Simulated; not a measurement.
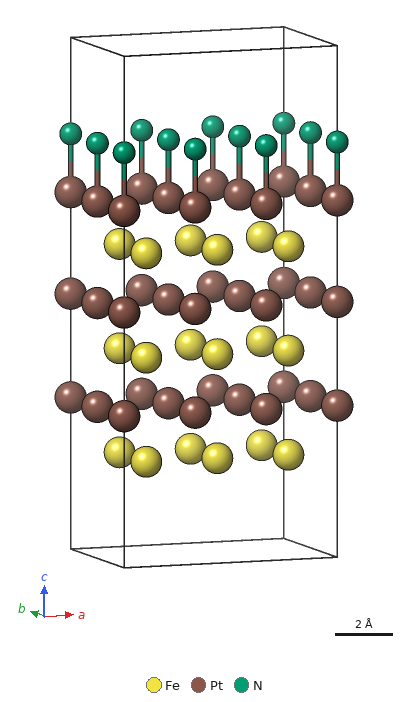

The starting structure (ball-and-stick view of the 3 × 2 repeat of the cell, with the vacuum cut short, seen slightly off an axis). An atom can appear more than once, as a periodic image.

## Fe3Pt3N: geometry relaxation (part 1 of 3)

System: Fe3Pt3N (slab, 7 atoms in the cell).
Method: DFT PBEsol, scalar-relativistic, plane waves, PAW, spin-polarised.

The structure derives from an entry of the Crystallography Open Database. The input holds or restrains some coordinates. Forces given for the steps count only the free coordinates. It belongs to a series of runs on one base structure; here: N put at a top Pt site. Figures and captions count atoms from 1; the log counts them from 0 in places.

The input
```yaml
crystal:
  lattice:
    - [2.6867994532, 0.0, 0.0]
    - [0.0, 2.6867994532, 0.0]
    - [0.0, 0.0, 28.2931877395]
  atoms:
    - { symbol: Fe, position: [0.5, 0.5, 0.3004256742], spin: 3.29 }
    - { symbol: Pt, position: [0.0, 0.0, 0.3661177257], spin: 0.4 }
    - { symbol: Fe, position: [0.5, 0.5, 0.4318097772], spin: 3.11 }
    - { symbol: Pt, position: [0.0, 0.0, 0.4970473943], spin: 0.39 }
    - { symbol: Fe, position: [0.5, 0.5, 0.5635012595], spin: 3.18 }
    - { symbol: Pt, position: [0.0, 0.0, 0.6252519551], spin: 0.37 }
    - { symbol: "N", position: [0.0, 0.0, 0.6987678848], spin: 3.0 }
basis:
  ecutwfc: 420
kpoints:
  mp_grid: { grid: [11, 11, 1] }
hamiltonian:
  xc: pbesol
scf:
  occupations: { method: gaussian, width: 0.1 }
output:
  forces: true
  eigenvalues: true
  populations: true
  write_density: true
  write_potential: true
  elf: true
  volumetric_format: npy
magnetization:
  spin_polarized: true
relax:
  adjacent_minimum: "off"
  f_tol: 0.03
  max_steps: 70
  constraints: [{ sites: [0, 1, 2] }]
efield:
  axis: 3
  dipole_correction: true
  ramp_width: 0.04
```

Hardware: 2 threads of Intel Xeon @ 2.90GHz (Ice Lake), 64 GiB of memory available, shared host.

Launch command:
```bash
dft run input.yaml --threads 2 --pin off --max-ram 5120MiB --backend cpu --events-out ev --progress --plain --runs-dir out
```

The program's output
```
Engine: dft, x86_64-unknown-linux-gnu
Pseudopotentials: kind: paw
Pseudopotential: Fe, paw, valence charge 16, recommended cutoff 420 eV (normal), Fe.paw
Pseudopotential: Pt, paw, valence charge 18, recommended cutoff 420 eV (normal), Pt.paw
Pseudopotential: N, paw, valence charge 5, recommended cutoff 420 eV (normal), N.paw
Functional definition: PBEsol
  exchange = pbesol_x
  correlation = pbesol_c
Crystal: 7 atoms, lattice volume = 204.245 Å³
Basis set: ecut = 420 eV, 4043 PW (Γ), exchange–correlation on 36×36×384 points (8 copies of the dense FFT grid, shifted against one another)
Bands: 73, of which v1, the nominal top of the filled ones, is band 54 counted from 1 (53 counted from 0)
Symmetry: 8 space group operations
k-points: 21 of 121
Non-local potential: Fe, projectors of the file, l = 0: 3, l = 1: 2, l = 2: 3, l = 3: 1
Non-local potential: Pt, projectors of the file, l = 0: 3, l = 1: 2, l = 2: 2, l = 3: 1
Non-local potential: N, projectors of the file, l = 0: 2, l = 1: 2, l = 2: 1
PAW form: soft (Blöchl's): semilocal exchange-correlation on the pseudo side does not see the compensation charge
PAW frozen core: Fe, regenerated for the run's functional, and the local potential with it (the file was generated under x = pbe(κ = 0.804, μ = 0.2195149727645171), c = pbe(β = 0.06672455060314922))
PAW frozen core: Pt, regenerated for the run's functional, and the local potential with it (the file was generated under x = pbe(κ = 0.804, μ = 0.2195149727645171), c = pbe(β = 0.06672455060314922))
PAW frozen core: N, regenerated for the run's functional, and the local potential with it (the file was generated under x = pbe(κ = 0.804, μ = 0.2195149727645171), c = pbe(β = 0.06672455060314922))
PAW one-centre angular grid: Fe, 590 points (default); XC on 64 Gauss nodes
PAW one-centre angular grid: Pt, 590 points (default); XC on 64 Gauss nodes
PAW one-centre angular grid: N, 110 points (default); XC on 64 Gauss nodes
Initial density: superposition of atomic densities (neutral atoms: chi_scale 0, normalization atom)
Starting moments: Σ|m| = 13.74 μB on 7 of 7 sites
Initial wavefunctions: pseudopotential atomic-orbital guess
Functional: x = pbesol(κ = 0.804, μ = 0.12345679012345678), c = pbesol(β = 0.046)
SCF iter   1: F=—  HF=-50870.849930 eV  |F-HF|=—  |Δ(HF+E_count)|=         —  Δρ=3.91e-2 (↑3.02e-2 ↓3.91e-2)  dr2=8.87e0  dr2_m=7.08e-1  M=11.740 μB ∫|m|=11.949 μB  β_m=1.00  ethr=3.10e-3  p=-0.000 e·Å  D=-4.04e-6 V/Å  ΔV_dip=0.00 eV  dr2_dipole=1.15e-2  V_vac-E_F(+/−)=6.21/6.21 eV  ⟨swp⟩=9.2  Hψ=14490  notcnv=0  defer=76
Mixer restart at iter 1: flushing history
efield: sawtooth ramp at fractional position 0.9796 (placed from the atoms, in the widest stretch of the axis that holds none; the zero of the levels goes with the place), width 0.0400; the density the first Hamiltonian is built on has a dipole p = -0.000 e·Å; the dipole correction subtracts the counter field D = -4.04e-6 V/Å, which shifts the + side's vacuum level by +0.00 eV against the − side's; the planar-averaged density in the ramp window peaks in size at 1.1e-5 e/Å³
preconditioner: auto → LDOS  [metal: Δε(μ)=0.008 eV  Ē_g=8.831 eV  σ=0.100 eV  W_gap=0.05  n_scr=50 (ndim 8)  ℏωp=20.0 eV  f_vac=0.504  D(μ)=7.51/eV (n_scr^D=58)]
spin=Collinear: LDOS preconditioning applied to the charge; magnetization (m = ρ↑ − ρ↓) channel mixes plain (no charge-response kernel on spin).
SCF iter   2: F=—  HF=-50870.538115 eV  |F-HF|=—  |Δ(HF+E_count)|=   3.12e-1  Δρ=1.89e-2 (↑1.41e-2 ↓1.89e-2)  dr2=2.04e0  dr2_m=1.15e-1  M=11.289 μB ∫|m|=11.691 μB  β_m=0.41  ethr=3.10e-3  p=-0.019 e·Å  D=-1.67e-2 V/Å  ΔV_dip=0.47 eV  dr2_dipole=1.62e-1  V_vac-E_F(+/−)=6.26/5.79 eV  ⟨swp⟩=2.1  Hψ=5232  notcnv=0  defer=326
density mixer auto → msr1: a metal under ldos (density of states about μ 1.91 of a free-electron gas's, 50 screened modes)
SCF iter   3: F=—  HF=-50871.333691 eV  |F-HF|=—  |Δ(HF+E_count)|=   7.96e-1  Δρ=9.67e-3 (↑9.67e-3 ↓6.62e-3)  dr2=2.28e-1  dr2_m=5.20e-2  M=10.983 μB ∫|m|=11.486 μB  β_m=0.53  ethr=1.90e-3  p=-0.061 e·Å  D=-5.43e-2 V/Å  ΔV_dip=1.54 eV  dr2_dipole=3.64e-2  V_vac-E_F(+/−)=6.77/5.23 eV  ⟨swp⟩=2.6  Hψ=4956  notcnv=0  defer=327
SCF iter   4: F=—  HF=-50872.325720 eV  |F-HF|=—  |Δ(HF+E_count)|=         —  Δρ=2.23e-2 (↑2.23e-2 ↓1.99e-2)  dr2=6.62e-1  dr2_m=8.08e-1  M=9.884 μB ∫|m|=10.441 μB  β_m=1.00  ethr=2.13e-4  p=-0.085 e·Å  D=-7.52e-2 V/Å  ΔV_dip=2.13 eV  dr2_dipole=3.89e-1  V_vac-E_F(+/−)=7.10/4.97 eV  ⟨swp⟩=2.5  Hψ=5186  notcnv=0  defer=331  κ⁻¹=2.4e-2(r=2)
SCF iter   5: F=—  HF=-50872.064431 eV  |F-HF|=—  |Δ(HF+E_count)|=   2.61e-1  Δρ=1.75e-2 (↑1.35e-2 ↓1.75e-2)  dr2=1.88e0  dr2_m=2.70e-2  M=9.572 μB ∫|m|=10.060 μB  β_m=0.53  ethr=4.67e-5  p=-0.114 e·Å  D=-1.01e-1 V/Å  ΔV_dip=2.85 eV  dr2_dipole=7.95e-2  V_vac-E_F(+/−)=7.65/4.80 eV  ⟨swp⟩=3.5  Hψ=7658  notcnv=0  defer=343
SCF iter   6: F=—  HF=-50871.829278 eV  |F-HF|=—  |Δ(HF+E_count)|=   2.35e-1  Δρ=3.61e-3 (↑3.61e-3 ↓2.98e-3)  dr2=1.13e-1  dr2_m=8.09e-3  M=9.575 μB ∫|m|=10.056 μB  β_m=0.52  ethr=4.67e-5  p=-0.130 e·Å  D=-1.15e-1 V/Å  ΔV_dip=3.26 eV  dr2_dipole=2.18e-2  V_vac-E_F(+/−)=7.87/4.61 eV  ⟨swp⟩=3.2  Hψ=7292  notcnv=0  defer=363
SCF iter   7: F=—  HF=-50871.821675 eV  |F-HF|=—  |Δ(HF+E_count)|=   7.60e-3  Δρ=3.97e-3 (↑3.66e-3 ↓3.97e-3)  dr2=4.05e-2  dr2_m=2.37e-2  M=9.396 μB ∫|m|=9.964 μB  β_m=0.53  ethr=4.67e-5  p=-0.126 e·Å  D=-1.12e-1 V/Å  ΔV_dip=3.16 eV  dr2_dipole=1.39e-2  V_vac-E_F(+/−)=7.78/4.63 eV  ⟨swp⟩=2.1  Hψ=5465  notcnv=0  defer=361
SCF iter   8: F=—  HF=-50871.825275 eV  |F-HF|=—  |Δ(HF+E_count)|=   3.60e-3  Δρ=3.30e-3 (↑3.25e-3 ↓3.30e-3)  dr2=7.15e-3  dr2_m=1.95e-2  M=9.328 μB ∫|m|=9.963 μB  β_m=0.46  ethr=3.79e-5  p=-0.125 e·Å  D=-1.10e-1 V/Å  ΔV_dip=3.13 eV  dr2_dipole=2.89e-3  V_vac-E_F(+/−)=7.74/4.62 eV  ⟨swp⟩=2.0  Hψ=4004  notcnv=0  defer=361
SCF iter   9: F=—  HF=-50871.821592 eV  |F-HF|=—  |Δ(HF+E_count)|=   3.68e-3  Δρ=1.29e-3 (↑1.29e-3 ↓9.72e-4)  dr2=4.56e-3  dr2_m=1.71e-3  M=9.282 μB ∫|m|=10.014 μB  β_m=0.55  ethr=6.69e-6  p=-0.123 e·Å  D=-1.09e-1 V/Å  ΔV_dip=3.08 eV  dr2_dipole=3.74e-4  V_vac-E_F(+/−)=7.68/4.61 eV  ⟨swp⟩=3.0  Hψ=5714  notcnv=0  defer=361
SCF iter  10: F=—  HF=-50871.821491 eV  |F-HF|=—  |Δ(HF+E_count)|=   1.01e-4  Δρ=1.25e-3 (↑1.25e-3 ↓1.19e-3)  dr2=1.05e-3  dr2_m=2.73e-3  M=9.272 μB ∫|m|=10.043 μB  β_m=0.53  ethr=4.27e-6  p=-0.122 e·Å  D=-1.08e-1 V/Å  ΔV_dip=3.05 eV  dr2_dipole=3.78e-4  V_vac-E_F(+/−)=7.65/4.60 eV  ⟨swp⟩=3.0  Hψ=5801  notcnv=0  defer=361
SCF iter  11: F=—  HF=-50871.820841 eV  |F-HF|=—  |Δ(HF+E_count)|=   6.50e-4  Δρ=3.35e-4 (↑3.35e-4 ↓3.02e-4)  dr2=2.57e-4  dr2_m=1.81e-4  M=9.287 μB ∫|m|=10.021 μB  β_m=0.69  ethr=9.78e-7  p=-0.122 e·Å  D=-1.08e-1 V/Å  ΔV_dip=3.06 eV  dr2_dipole=1.17e-4  V_vac-E_F(+/−)=7.66/4.61 eV  ⟨swp⟩=2.9  Hψ=4880  notcnv=0  defer=361
SCF iter  12: F=—  HF=-50871.820833 eV  |F-HF|=—  |Δ(HF+E_count)|=   8.18e-6  Δρ=9.75e-5 (↑9.75e-5 ↓8.04e-5)  dr2=3.71e-5  dr2_m=1.10e-5  M=9.292 μB ∫|m|=10.009 μB  β_m=0.65  ethr=2.40e-7  p=-0.122 e·Å  D=-1.08e-1 V/Å  ΔV_dip=3.06 eV  dr2_dipole=5.09e-6  V_vac-E_F(+/−)=7.67/4.61 eV  ⟨swp⟩=2.0  Hψ=4350  notcnv=0  defer=361
SCF iter  13: F=—  HF=-50871.820832 eV  |F-HF|=—  |Δ(HF+E_count)|=   9.38e-7  Δρ=5.45e-5 (↑5.45e-5 ↓5.30e-5)  dr2=7.38e-6  dr2_m=4.79e-6  M=9.292 μB ∫|m|=10.010 μB  β_m=0.72  ethr=3.46e-8  p=-0.122 e·Å  D=-1.08e-1 V/Å  ΔV_dip=3.05 eV  dr2_dipole=2.81e-6  V_vac-E_F(+/−)=7.67/4.61 eV  ⟨swp⟩=2.0  Hψ=4347  notcnv=0  defer=361
SCF iter  14: F=-50871.820816 eV  HF=-50871.820833 eV  |F-HF|=1.65e-5  |Δ(HF+E_count)|=   9.00e-7  Δρ=1.98e-5 (↑1.35e-5 ↓1.98e-5)  dr2=1.15e-5  dr2_m=3.00e-7  M=9.291 μB ∫|m|=10.011 μB  ethr=6.90e-9  p=-0.122 e·Å  D=-1.08e-1 V/Å  ΔV_dip=3.05 eV  dr2_dipole=5.53e-6  V_vac-E_F(+/−)=7.67/4.61 eV  ⟨swp⟩=23.1  Hψ=31852  notcnv=0
SCF 1 converged in 14 iterations: F = -50871.820816 eV  dr2 = 1.15e-5
  greatest PAW one-centre occupation: 1.003 electrons in one spin orbital (limit 2), on the Fe atom at site 0 (counted from 0), in its partial waves of l = 1
relax step   1: F+E_penalty+E_count = -50871.82081635 eV  Δ(F+E_penalty+E_count) = +0.000e0 eV  max|allowed force component| = 3.687e0 eV/Å  Δτ_max = 0.0000 Å  (14 SCF iters, dr2 threshold 2.25e-5 eV, accepted)
Initial density: handed on by an earlier stage of this run
Starting moments: Σ|m| = 13.74 μB on 7 of 7 sites; this step starts from the density that it was given
Initial wavefunctions: those handed on with the density
iter 1 solved again at ethr=1.58e-3 eV; its pass at ethr=3.10e-3 eV (dr2=1.69e0 eV) is discarded
SCF iter   1: F=—  HF=-50872.089272 eV  |F-HF|=—  |Δ(HF+E_count)|=         —  Δρ=1.39e-2 (↑1.39e-2 ↓1.29e-2)  dr2=1.65e0  dr2_m=2.86e-1  M=9.099 μB ∫|m|=9.815 μB  β_m=1.00  ethr=1.58e-3  p=-0.122 e·Å  D=-1.08e-1 V/Å  ΔV_dip=3.05 eV  dr2_dipole=9.63e-1  V_vac-E_F(+/−)=7.55/4.50 eV  ⟨swp⟩=1.0  Hψ=10157  notcnv=0  defer=364
efield: sawtooth ramp at fractional position 0.9796 (handed on by an earlier solve), width 0.0400; the density the first Hamiltonian is built on has a dipole p = -0.122 e·Å; the dipole correction subtracts the counter field D = -1.08e-1 V/Å, which shifts the + side's vacuum level by +3.05 eV against the − side's; the planar-averaged density in the ramp window peaks in size at 8.3e-6 e/Å³
preconditioner: auto → LDOS  [metal: Δε(μ)=0.026 eV  Ē_g=8.736 eV  σ=0.100 eV  W_gap=0.15  n_scr=50 (ndim 8)  ℏωp=20.0 eV  f_vac=0.512  D(μ)=5.73/eV (n_scr^D=20)]
spin=Collinear: LDOS preconditioning applied to the charge; magnetization (m = ρ↑ − ρ↓) channel mixes plain (no charge-response kernel on spin).
SCF iter   2: F=—  HF=-50872.403127 eV  |F-HF|=—  |Δ(HF+E_count)|=   3.14e-1  Δρ=5.01e-3 (↑5.01e-3 ↓3.47e-3)  dr2=6.73e-1  dr2_m=1.08e-2  M=9.172 μB ∫|m|=9.740 μB  β_m=0.34  ethr=1.54e-3  p=-0.117 e·Å  D=-1.04e-1 V/Å  ΔV_dip=2.93 eV  dr2_dipole=3.80e-1  V_vac-E_F(+/−)=7.48/4.55 eV  ⟨swp⟩=2.3  Hψ=4696  notcnv=0  defer=370
density mixer auto → msr1: a metal under ldos (density of states about μ 2.02 of a free-electron gas's, 50 screened modes)
SCF iter   3: F=—  HF=-50872.394603 eV  |F-HF|=—  |Δ(HF+E_count)|=   8.52e-3  Δρ=4.45e-3 (↑4.45e-3 ↓4.44e-3)  dr2=1.36e-1  dr2_m=3.27e-2  M=9.218 μB ∫|m|=9.746 μB  β_m=0.64  ethr=6.29e-4  p=-0.114 e·Å  D=-1.01e-1 V/Å  ΔV_dip=2.85 eV  dr2_dipole=7.52e-2  V_vac-E_F(+/−)=7.44/4.59 eV  ⟨swp⟩=2.0  Hψ=4411  notcnv=0  defer=371
SCF iter   4: F=—  HF=-50872.430912 eV  |F-HF|=—  |Δ(HF+E_count)|=   3.63e-2  Δρ=8.32e-4 (↑6.82e-4 ↓8.32e-4)  dr2=1.02e-2  dr2_m=6.37e-4  M=9.237 μB ∫|m|=9.812 μB  β_m=0.63  ethr=1.27e-4  p=-0.111 e·Å  D=-9.84e-2 V/Å  ΔV_dip=2.78 eV  dr2_dipole=6.22e-3  V_vac-E_F(+/−)=7.40/4.62 eV  ⟨swp⟩=2.0  Hψ=4630  notcnv=0  defer=370
SCF iter   5: F=—  HF=-50872.430665 eV  |F-HF|=—  |Δ(HF+E_count)|=   2.46e-4  Δρ=3.58e-4 (↑3.58e-4 ↓3.53e-4)  dr2=7.93e-4  dr2_m=1.66e-4  M=9.228 μB ∫|m|=9.809 μB  β_m=0.81  ethr=9.51e-6  p=-0.112 e·Å  D=-9.96e-2 V/Å  ΔV_dip=2.82 eV  dr2_dipole=3.97e-4  V_vac-E_F(+/−)=7.43/4.61 eV  ⟨swp⟩=1.9  Hψ=3846  notcnv=0  defer=369
SCF iter   6: F=—  HF=-50872.430774 eV  |F-HF|=—  |Δ(HF+E_count)|=   1.08e-4  Δρ=3.00e-4 (↑3.00e-4 ↓1.68e-4)  dr2=2.53e-4  dr2_m=5.02e-5  M=9.219 μB ∫|m|=9.811 μB  β_m=0.70  ethr=7.41e-7  p=-0.114 e·Å  D=-1.01e-1 V/Å  ΔV_dip=2.85 eV  dr2_dipole=3.03e-6  V_vac-E_F(+/−)=7.47/4.61 eV  ⟨swp⟩=2.2  Hψ=4525  notcnv=0  defer=369
SCF iter   7: F=—  HF=-50872.430738 eV  |F-HF|=—  |Δ(HF+E_count)|=   3.53e-5  Δρ=1.41e-4 (↑1.41e-4 ↓1.05e-4)  dr2=9.51e-5  dr2_m=1.95e-5  M=9.216 μB ∫|m|=9.814 μB  β_m=0.67  ethr=2.37e-7  p=-0.114 e·Å  D=-1.01e-1 V/Å  ΔV_dip=2.86 eV  dr2_dipole=1.57e-5  V_vac-E_F(+/−)=7.48/4.61 eV  ⟨swp⟩=2.5  Hψ=5328  notcnv=0  defer=369
SCF iter   8: F=-50872.430666 eV  HF=-50872.430738 eV  |F-HF|=7.16e-5  |Δ(HF+E_count)|=   4.10e-7  Δρ=5.30e-5 (↑5.30e-5 ↓5.20e-5)  dr2=5.79e-5  dr2_m=2.14e-6  M=9.215 μB ∫|m|=9.815 μB  ethr=8.89e-8  p=-0.114 e·Å  D=-1.01e-1 V/Å  ΔV_dip=2.87 eV  dr2_dipole=1.84e-5  V_vac-E_F(+/−)=7.48/4.61 eV  ⟨swp⟩=22.3  Hψ=32573  notcnv=0
SCF 2 converged in 8 iterations: F = -50872.430666 eV  dr2 = 5.79e-5
[... from here on the iterations of each SCF are left out, up to the last one ...]
```

Cost: the PBEsol relaxation behind this (7 atoms in its input) took 4.1 min of wall time on 2 threads of Intel Xeon Platinum 8375C (Ice Lake). The machine was shared with other jobs. The program was a development build.
